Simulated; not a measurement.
# PdS2 (layers cut from the bulk crystal): the gap up the ladder of methods

Aim: the gap of PdS2 (layers cut from the bulk crystal) at several levels of theory on one structure, with the time that each takes.

Main program and level: unnamed code; density functionals, hybrids and G0W0, plane waves, PAW.

## Step 1: The structure

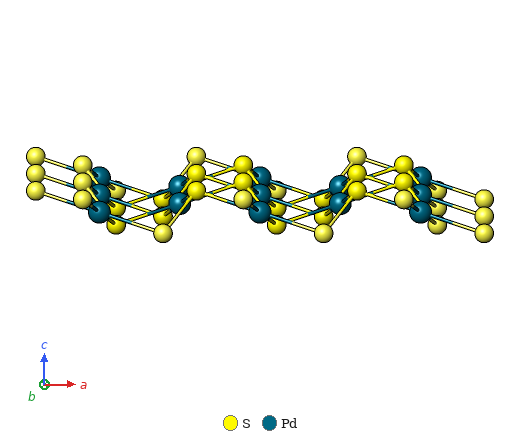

The starting structure, seen nearly edge on (sulfur yellow, palladium blue). 2×2×1 cells are drawn. Some periodic images of atoms are drawn too.

The cell holds 6 atoms: 4 S and 2 Pd. Its edges and angles: a = 5.359 Å, b = 5.474 Å, c = 25.800 Å, α = 90.0°, β = 90.0°, γ = 90.0°. It derives from PdS2. Vacuum lies along c.

The structure was relaxed with PBEsol-D3(BJ). The runs that relaxed it are not among those shown. The default PAW set here is soft_2. Its files were made with PBE. The Coulomb interaction is cut off across the vacuum.

## Step 2: PBEsol on the 4×4×1 mesh

Levels along a band path, at the cheap level, show where the edges lie and whether the meshes to come will hold them.

This step: DFT, PBEsol, plane waves, PAW.

Input file input.yaml:

```yaml
crystal:
  lattice:
    - [5.3589725891, 0.0, 0.0]
    - [0.0, 5.4735729387, 0.0]
    - [0.0, 0.0, 25.8]
  atoms:
    - { symbol: S, position: [0.396071187, 0.8882803099, 0.4748556201] }
    - { symbol: S, position: [0.103928813, 0.3882803099, 0.4748556201] }
    - { symbol: Pd, position: [0.5, 0.5, 0.5] }
    - { symbol: Pd, position: [0.0, 0.0, 0.5] }
    - { symbol: S, position: [0.603928813, 0.1117196901, 0.5251443799] }
    - { symbol: S, position: [0.896071187, 0.6117196901, 0.5251443799] }
  periodic: [true, true, false]
kpoints:
  mp_grid: { grid: [4, 4, 1] }
  band_path:
    path: [[0, 0, 0], [0.5, 0, 0], [0.5, 0.5, 0], [0, 0.5, 0], [0, 0, 0]]
    npoints: 10
hamiltonian:
  xc: pbesol
scf:
  occupations: { method: fermi_dirac, width: 0.02 }
  n_extra_bands: 6
output:
  eigenvalues: true
  forces: true
  stress: true
  write_density: true
  write_potential: true
  elf: true
  volumetric_format: npy
```

Launch:

```
> dft run input.yaml --threads 4 --pin off --max-ram 17510MiB --backend cpu --events-out ev --progress --plain --runs-dir out
```

Numbers of over 12 decimals in the logs are rounded to 6 here.

Output:

```text
scf.n_extra_bands = 6 over 30 filled bands (N_el = 60.0): the run solves 36 bands
Engine: dft, aarch64-unknown-linux-gnu
Pseudopotentials: kind: paw
Pseudopotential: S, paw, valence charge 6, recommended cutoff 420 eV (normal), S.paw
Pseudopotential: Pd, paw, valence charge 18, recommended cutoff 420 eV (normal), Pd.paw
Functional definition: PBEsol
  exchange = pbesol_x
  correlation = pbesol_c
Crystal: 6 atoms, lattice volume = 756.784 Å³
Basis set: ecut = 420 eV, 14725 PW (Γ), exchange–correlation on 72×80×360 points (8 copies of the dense FFT grid, shifted against one another)
Bands: 36, of which v1, the nominal top of the filled ones, is band 30 counted from 1 (29 counted from 0)
Symmetry: 4 space group operations
Space group: P21/c (ITA 14), of the structure as read, at distance tolerance 9.1e-5 Å
k-points: 9 of 16
Non-local potential: S, projectors of the file, l = 0: 2, l = 1: 2, l = 2: 2
Non-local potential: Pd, projectors of the file, l = 0: 2, l = 1: 2, l = 2: 2, l = 3: 1
PAW form: soft (Blöchl's): semilocal exchange-correlation on the pseudo side does not see the compensation charge
PAW frozen core: S, regenerated for the run's functional, and the local potential with it (the file was generated under x = pbe(κ = 0.804, μ = 0.219515), c = pbe(β = 0.066725))
PAW frozen core: Pd, regenerated for the run's functional, and the local potential with it (the file was generated under x = pbe(κ = 0.804, μ = 0.219515), c = pbe(β = 0.066725))
PAW one-centre angular grid: S, 110 points (default); XC on 64 Gauss nodes
PAW one-centre angular grid: Pd, 590 points (default); XC on 64 Gauss nodes
Initial density: superposition of atomic densities (neutral atoms: chi_scale 0, normalization atom), corrected by the library's trained network
Initial wavefunctions: pseudopotential atomic-orbital guess
Functional: x = pbesol(κ = 0.804, μ = 0.123457), c = pbesol(β = 0.046)
SCF iter   1: F=—  HF=-17354.609732 eV  |F-HF|=—  |Δ(HF+E_count)|=         —  Δρ=2.57e-3  dr2=3.92e-2  ethr=1.77e-3  ⟨swp⟩=17.1  Hψ=2531  notcnv=0
preconditioner: auto → Resta (q_TF=auto, 1.788 Å⁻¹)  ε∞=2.2  [insulator: Δε(μ)=1.428 eV  Ē_g=8.219 eV  σ=0.020 eV  W_gap=1.00  n_scr=78 (ndim 8)  ℏωp=9.0 eV  f_vac=0.806  D(μ)=0.00/eV (n_scr^D=0)  ε∞_Penn≈2.2  vacuum switching on, ρ_ref=4.9e-3 e/Å³]
SCF iter   2: F=—  HF=-17354.607370 eV  |F-HF|=—  |Δ(HF+E_count)|=   2.36e-3  Δρ=1.45e-3  dr2=1.83e-2  ethr=6.53e-5  ⟨swp⟩=3.2  Hψ=892  notcnv=0  defer=18
SCF iter   3: F=—  HF=-17354.605174 eV  |F-HF|=—  |Δ(HF+E_count)|=   2.20e-3  Δρ=7.57e-4  dr2=3.23e-3  ethr=3.05e-5  ⟨swp⟩=2.7  Hψ=590  notcnv=0  defer=18
SCF iter   4: F=—  HF=-17354.605271 eV  |F-HF|=—  |Δ(HF+E_count)|=   9.65e-5  Δρ=3.23e-4  dr2=5.39e-4  ethr=5.38e-6  ⟨swp⟩=2.7  Hψ=572  notcnv=0  defer=18
SCF iter   5: F=—  HF=-17354.605410 eV  |F-HF|=—  |Δ(HF+E_count)|=   1.39e-4  Δρ=5.28e-5  dr2=1.50e-5  ethr=8.98e-7  ⟨swp⟩=3.1  Hψ=685  notcnv=0  defer=18
SCF iter   6: F=—  HF=-17354.605292 eV  |F-HF|=—  |Δ(HF+E_count)|=   1.18e-4  Δρ=1.91e-5  dr2=2.42e-6  ethr=2.50e-8  ⟨swp⟩=2.9  Hψ=654  notcnv=0  defer=18
SCF iter   7: F=-17354.605292 eV  HF=-17354.605292 eV  |F-HF|=5.52e-9  |Δ(HF+E_count)|=   7.35e-9  Δρ=3.43e-6  dr2=7.82e-8  ethr=1.67e-10  ⟨swp⟩=24.7  Hψ=4309  notcnv=0
SCF 1 converged in 7 iterations: F = -17354.605292 eV  dr2 = 7.82e-8
[...]
NSCF: frozen V_eff on 41 k-points
SCF converged after 7 iterations
Free energy (F): -17354.605292 eV
Harris-Foulkes:  -17354.605292 eV  (|F-HF|=5.52e-9)
Internal energy: -17354.605292 eV  (E = F + TS)
E sigma→0 (E₀):  -17354.605292 eV
Fermi energy:    -4.889393 eV
--- Per-component energies (eV) ---
  E_band       = -1490.886900
  E_kinetic    = 1455.645904
  E_local      = -69084.401575  (includes V_loc(G=0)·N_el)
  E_nonlocal   = 552.463598
  E_hartree    = 33517.731834
  E_xc         = -718.959276
  E_vxc        = -770.533310  (∫ρ·V_xc dr)
  E_paw        = -9706.346587  (= ΣΔE_a)
  E_vpaw       = -679.530044  (= ΣTr[D̂ρ^β])
  E_aug_tail   = 0.000397  (compensation charges beyond the density's cutoff)
  E_ewald      = 26628.407566
  E_core_change = 0.852845  (= ΣΔE_core)
  E_smearing   = -0.000000  (= −TS)
  E_closure    = -0.000000  (closes the sum)
  Σ components = -17354.605292   (vs F -17354.605292, Δ=0.00e0)
--- Forces (eV/Å), atoms counted from 1 ---
  atom   1  S      0.00773587     0.00151391    -0.00720118
  atom   2  S     -0.00773587     0.00151391    -0.00720118
  atom   3  Pd     0.00000000     0.00000000     0.00000000
  atom   4  Pd     0.00000000    -0.00000000     0.00000000
  atom   5  S     -0.00773587    -0.00151391     0.00720118
  atom   6  S      0.00773587    -0.00151391     0.00720118
  max |Σ_I F_I| component: 0.00e0 eV/Å
--- 2D stress c σ (N/m, compression-positive) ---
        0.486081       0.000000       0.000000
        0.000000       0.505791       0.000000
        0.000000       0.000000       0.000000
  P = ½ c Tr σ = 0.4959 N/m
--- Band table (eV; the first three rows and the last of 9) ---
  k-point 0: bands = [... 26 lower, -7.1378, -6.4944, -6.4349, -5.5899, -3.3842, -3.1912, -2.9456, -2.2420, ... 2 higher]
  k-point 1: bands = [... 26 lower, -7.1560, -6.6857, -6.4097, -5.6740, -3.5812, -3.5283, -3.0397, -2.3238, ... 2 higher]
  k-point 2: bands = [... 26 lower, -6.8970, -6.8970, -5.8844, -5.8844, -3.6737, -3.6737, -2.9617, -2.9617, ... 2 higher]
  k-point 8: bands = [... 26 lower, -6.9536, -6.9536, -6.5175, -6.5175, -4.1958, -4.1958, -2.1052, -2.1052, ... 2 higher]
```

The job ended after 15 s (4 threads of Arm Neoverse V1, shared host; peak memory 1.2 GiB; 57 s of CPU time).

This step gave:

```
filled bands                    : 30
gap                             : 1.388 eV
valence top at                  : k = (0.300, 0.000, 0.000)
conduction bottom at            : S
least direct gap                : 1.704 eV
cell height                     : 25.8 Å
thickness between outer atoms   : 1.297 Å
ionisation potential (top face) : 5.583 eV
electron affinity (top face)    : 4.196 eV
```

The gap is indirect, with the least direct gap 0.32 eV higher.

## Step 3: PBEsol+SOC on the 4×4×1 mesh

The many-body steps leave out spin-orbit coupling, so its effect is taken from a two-component run, with twice the bands.

This step: DFT, PBEsol with spin-orbit coupling, plane waves, PAW.

input.yaml, the sections that differ from step 2:

```yaml
kpoints:
  mp_grid: { grid: [4, 4, 1] }
  band_path:
    path:
      - [0.0, 0.0, 0.0]
      - [0.5, 0.0, 0.0]
      - [0.5, 0.5, 0.0]
      - [0.0, 0.5, 0.0]
      - [0.3, 0.0, 0.0]
      - [0.4, 0.0, 0.0]
    npoints: 1
scf:
  occupations: { method: fixed }
  n_extra_bands: 12
magnetization:
  noncollinear: true
  spin_orbit: true
output:
  eigenvalues: true
  forces: true
  stress: true
# crystal, hamiltonian: as in step 2
```

Output:

```text
[...]
non-collinear run that drives no moment, with spin-orbit: no starting moment large enough to seed its density (crystal.atoms[].spin), no starting occupations that ask for one, no magnetisation constraint and no magnetic field, so the semilocal B_xc is pinned to zero
Crystal: 6 atoms, lattice volume = 756.784 Å³
Basis set: ecut = 420 eV, 14725 PW (Γ), exchange–correlation on 72×80×360 points (8 copies of the dense FFT grid, shifted against one another)
Bands: 72, of which v1, the nominal top of the filled ones, is band 60 counted from 1 (59 counted from 0)
Symmetry: 4 space group operations + 4 with time reversal
[...]
k-points: 9 of 16
Projection manifold: j_resolved (fully-relativistic pseudo-atomic orbitals)
[...]
atom   2  S     -0.00525087    -0.00079416    -0.00970156
  atom   3  Pd    -0.00000000     0.00000000     0.00000000
  atom   4  Pd    -0.00000000     0.00000000     0.00000000
  atom   5  S     -0.00525087     0.00079416     0.00970156
  atom   6  S      0.00525087     0.00079416     0.00970156
  max |Σ_I F_I| component: 0.00e0 eV/Å
--- 2D stress c σ (N/m, compression-positive) ---
        0.487774       0.000000       0.000000
        0.000000       0.508139       0.000000
        0.000000       0.000000       0.000000
  P = ½ c Tr σ = 0.4980 N/m
--- Band table (eV; the first three rows and the last of 9) ---
  k-point 0: bands = [... 56 lower, -6.4052, -6.4052, -5.5814, -5.5814, -3.3839, -3.3839, -3.1923, -3.1923, ... 8 higher]
  k-point 1: bands = [... 56 lower, -6.4032, -6.4032, -5.6671, -5.6671, -3.6021, -3.6021, -3.5064, -3.5064, ... 8 higher]
  k-point 2: bands = [... 56 lower, -5.8824, -5.8824, -5.8824, -5.8824, -3.6719, -3.6719, -3.6719, -3.6719, ... 8 higher]
  k-point 8: bands = [... 56 lower, -6.5279, -6.5279, -6.5082, -6.5082, -4.2109, -4.2109, -4.1710, -4.1710, ... 8 higher]
[key lines of the parts left out:]
SCF converged after 9 iterations
Magnetization: |M| = 0.0000 μB,  M = (+0.0000, +0.0000, +0.0000) μB
Free energy (F): -17358.676816 eV
Fermi energy:    -5.581370 eV
```

Run time: 70 s. Hardware: 4 threads; peak memory 3.1 GiB; 4.6 min of CPU time.

Numbers from this step:

- gap: 1.369 eV
- valence top at: k = (0.300, 0.000, 0.000)
- conduction bottom at: S
- least direct gap: 1.701 eV
- cell height: 25.8 Å
- thickness between outer atoms: 1.297 Å
- ionisation potential (top face): 5.580 eV
- electron affinity (top face): 4.211 eV

The gap stands −0.02 eV against PBEsol.

## Step 4: HSE06 on the 2×2×1 mesh

HSE06 mixes in a quarter of exact exchange at short range. Exchange couples all pairs of k points, which makes a full band path dear, so levels are read on the mesh and at chosen points.

This step: DFT, HSE06, plane waves, PAW.

input.yaml: that of step 3 with these lines changed.

```diff
@@ -14,3 +14,3 @@
 kpoints:
-  mp_grid: { grid: [4, 4, 1] }
+  mp_grid: { grid: [2, 2, 1] }
   band_path:
@@ -25,12 +25,11 @@
 hamiltonian:
-  xc: pbesol
+  xc: hse06
 scf:
   occupations: { method: fixed }
-  n_extra_bands: 12
-magnetization:
-  noncollinear: true
-  spin_orbit: true
+  n_extra_bands: 6
 output:
   eigenvalues: true
-  forces: true
-  stress: true
+  write_density: true
+  write_potential: true
+  elf: true
+  volumetric_format: npy
```

Output:

```text
[...]
exact exchange: scf.exx.singularity resolves to wigner_seitz, which cuts the screened interaction at the faces of the exchange supercell's Wigner-Seitz cell, so that each pair interacts once, at the shortest of its separations (the periodic images that this leaves out come, for a point-like exchange hole, to about 0.002 eV on a filled level). The cut falls within the interaction's reach, and what an exchange supercel [...]
[...]
--- Band table (eV) ---
  k-point 0: bands = [... 26 lower, -8.2314, -7.3819, -7.3408, -6.3340, -3.1018, -2.5764, -2.3836, -1.8112, ... 2 higher]
  k-point 1: bands = [... 26 lower, -7.8724, -7.8724, -6.5631, -6.5631, -3.2645, -3.2645, -2.4229, -2.4229, ... 2 higher]
  k-point 2: bands = [... 26 lower, -8.1229, -8.1229, -6.4528, -6.4528, -3.4656, -3.4656, -1.8492, -1.8492, ... 2 higher]
  k-point 3: bands = [... 26 lower, -7.8196, -7.8196, -7.1417, -7.1417, -3.8341, -3.8341, -1.4861, -1.4861, ... 2 higher]
  the weakly bound empty levels are not read free of the cell's end (exact_exchange)
[key lines of the parts left out:]
Free energy (F): -17562.905809 eV
Fermi energy:    -6.334033 eV
```

Wall time 1.9 min (4 threads); peak memory 1.6 GiB; 7.3 min of CPU time.

This step gave:

```yaml
gap: 2.433 eV
valence_top_at: k = (0.300, 0.000, 0.000)
conduction_bottom_at: S
least_direct_gap: 2.746 eV
ionisation_potential_top_face: 6.267 eV
electron_affinity_top_face: 3.834 eV
```

The gap stands +1.05 eV against PBEsol.

## Step 5: G0W0@PBEsol, 2×2×1 mesh, 607 empty bands, screening to 50 eV

G0W0 replaces the xc potential by the self-energy, built once from these orbitals. Only a window of levels is corrected, while the sums run over the empty bands that the input names.

This step: G0W0 on PBEsol, plane waves, PAW.

input.yaml: that of step 4 with these lines changed.

```diff
@@ -15,21 +15,12 @@
   mp_grid: { grid: [2, 2, 1] }
-  band_path:
-    path:
-      - [0.0, 0.0, 0.0]
-      - [0.5, 0.0, 0.0]
-      - [0.5, 0.5, 0.0]
-      - [0.0, 0.5, 0.0]
-      - [0.3, 0.0, 0.0]
-      - [0.4, 0.0, 0.0]
-    npoints: 1
 hamiltonian:
-  xc: hse06
+  xc: pbesol
 scf:
   occupations: { method: fixed }
-  n_extra_bands: 6
-output:
-  eigenvalues: true
-  write_density: true
-  write_potential: true
-  elf: true
-  volumetric_format: npy
+  convergence: { dr2_threshold: 1.0e-10 }
+gw:
+  n_empty_bands: 607
+  ecut_chi: 50.0
+  qp_bands: [v2, c2]
+  qp_kpoints: band_edges
+  screening: { model: contour_deformation }
```

Output:

```text
[...]
Crystal: 6 atoms, lattice volume = 756.784 Å³
Basis set: ecut = 420 eV, 14725 PW (Γ)
Bands: 36, of which v1, the nominal top of the filled ones, is band 30 counted from 1 (29 counted from 0)
Symmetry: 4 space group operations
[...]
k-points: 4
[...]
2    32     -3.9309   -15.1817    -3.1243   -19.2276  0.7009    -2.9603    -3.0093  root *
     3    29     -6.5533   -18.0241     2.5795   -15.1895  0.6782    -6.8122    -6.8083  root
     3    30     -6.5533   -18.0241     2.5795   -15.1895  0.6782    -6.8122    -6.8083  root
     3    31     -4.2860   -19.5119    -2.8336   -23.3973  0.6969    -3.1726    -3.2342  root
     3    32     -4.2860   -19.5119    -2.8336   -23.3973  0.6969    -3.1726    -3.2342  root
[key lines of the parts left out:]
SCF converged after 9 iterations
Free energy (F): -17354.520755 eV
Fermi energy:    -5.647866 eV
```

Wall time 3.1 min (4 threads); peak memory 6.1 GiB; 12 min of CPU time.

This step gave:

- bands summed: 637
- plane waves in the screening matrix: 597
- G0W0 gap on the mesh: 2.610 eV
- k of the valence top: 0, 0, 0
- k of the conduction bottom: -0.5, -0.5, 0
- starting gap on the mesh: 1.362 eV
- least direct G0W0 gap on the computed points: 2.965 eV

The gap on the mesh goes from 1.36 eV to 2.61 eV, a correction of +1.25 eV. Between the two edge states, bare exchange in place of the xc potential would open the gap by 7.34 eV, and correlation takes back 6.09 eV. The start differs from the 1.39 eV found before because the density comes from another mesh.

## Step 6: The ladder

Times are wall times on 4 threads of Arm Neoverse V1, shared host, good to a factor of about two. G0W0 rows are gaps on the mesh, lowered by the amount that the mesh misses the start's edges, a rough step that assumes the same correction there, and left as they are where G0W0 moved an edge. Each GW time includes its own self-consistent start, and the row with a band path holds that path's cost.

| level | mesh | empty bands, cutoff | gap (eV) | least direct gap (eV) | time |
| --- | --- | --- | --- | --- | --- |
| PBEsol | 4×4×1 | - | 1.39 | 1.70 | 15 s |
| PBEsol+SOC | 4×4×1 | - | 1.37 | 1.70 | 70 s |
| HSE06 | 2×2×1 | - | 2.43 | 2.75 | 1.9 min |
| G0W0@PBEsol | 2×2×1 | 607, 50 eV | 2.61 | - | 3.1 min |

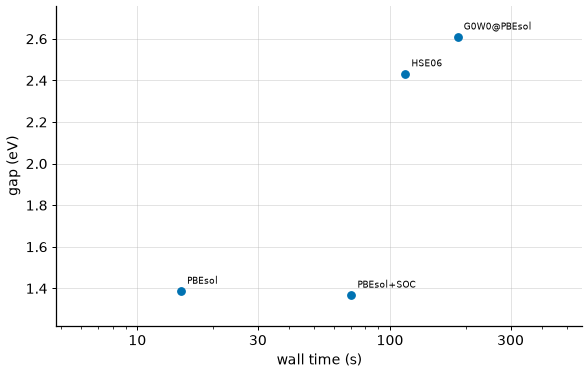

Gap against wall time for each level.

## Step 7: What came out

| Quantity | Value |
| --- | --- |
| PBEsol | 1.39 eV |
| PBEsol+SOC | 1.37 eV |
| HSE06 | 2.43 eV |
| G0W0@PBEsol | 2.61 eV (637 bands) |
| how G0W0 is read | gap on the mesh, lowered by the amount that the mesh misses the start's edges, a rough step that assumes the same correction there |
| known limits | not at the basis limit; coarse mesh for a sheet; no spin polarisation; d states lean on the start; no spin-orbit coupling |

The lowest rung within 0.25 eV of G0W0@PBEsol is HSE06 (2.43 eV). Of the functionals, HSE06 lies nearest G0W0@PBEsol (−0.18 eV). Spin-orbit coupling changes the PBEsol gap by −0.02 eV; only rows marked SOC hold it. Bands and cutoff are finite, so the gap is not at the basis limit. The miss can reach some tenths of an eV and take either sign; the mesh is an error of its own. Mesh or cutoff lie under what a gap needs, so these runs test behaviour and cost; their gaps are not to be quoted. The mesh in the plane is coarse for a sheet; gap and any exciton binding can still move on denser ones. The runs have no spin polarisation. For a closed low-spin shell that is the natural state; where a d or f shell is open it is a constraint, and the gap is then not the crystal's own. With d states at the gap, one-shot GW leans hard on its start.

[Paths, hosts, dates, memory and timing lines, banners, echoed tables and standing remarks are left out of the program output.]

[Logs are printed without paths, hosts, clocks, repeated set-up lines and the standing remarks that a program may print on its own settings, such as how far it seeks lower states.]

[Runs of the session that timed out or met a known fault of the program may be left out.]

[Cells called generated may have been cut or substituted from an entry of the Crystallography Open Database or the Materials Project.]

[Hosts, paths, dates, database ids (printed as entryN), source tags and the programs' standing remarks are cut or masked in the printed files.]
